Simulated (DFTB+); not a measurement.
System: Ta₂C, space group P-3m1 (No. 164).

Starting cell:
```yaml
crystal:
  lattice:
    - [3.10590, 0.00000, 0.00000]
    - [-1.55295, 2.68979, 0.00000]
    - [0.00000, 0.00000, 4.94640]
  atoms:
    - { symbol: Ta, position: [0.66667, 0.33333, 0.74799] }
    - { symbol: Ta, position: [0.33333, 0.66667, 0.25201] }
    - { symbol: C, position: [0.00000, 0.00000, 0.00000] }
```

Calculation (DFTB+ 25.1): tight-binding or semiempirical theory, no spin polarisation; energies at scaled volumes of the given cell, shape and fractions fixed, counted from the fit's minimum, third-order Birch-Murnaghan fit. Level: GFN1-xTB.

- k mesh: 4×4×5
- occupations: Fermi–Dirac
- smearing width: 0.05 eV
- potentials: the method's own minimal valence basis
- program settings: supercell 2,2,1, atoms in supercell 12

Predict the energy against volume. The volume takes the values 12.95, 13.22, 13.50, 13.77, 14.05, 14.33, 14.60 Å³/atom.

A third-order Birch–Murnaghan fit gives V0 = 13.68 Å³/atom, B0 = 183 GPa. The energy is 25.71 meV/atom at volume 12.95 Å³/atom and 30.13 meV/atom at 14.60 Å³/atom; the lowest computed point is at volume 13.77 Å³/atom (0.38 meV/atom).

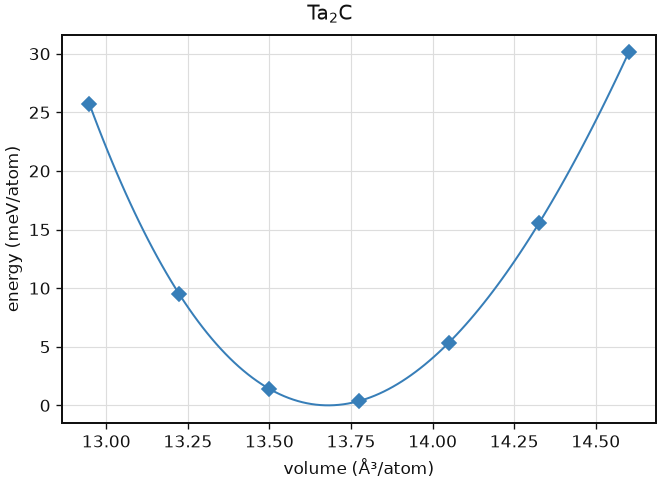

Note: older periodic electrostatics; shape and atomic fractions are frozen while scaling, which makes layered, chain and framework solids too stiff.

Cost: 8 timed runs behind this took 7.5 to 62 s of wall time each (median 9.3 s), on one thread of Intel Xeon Platinum 8488C (Sapphire Rapids). Launch command: `dftb+ > dftb.out`. The hosts were shared with other jobs, which can slow a run.
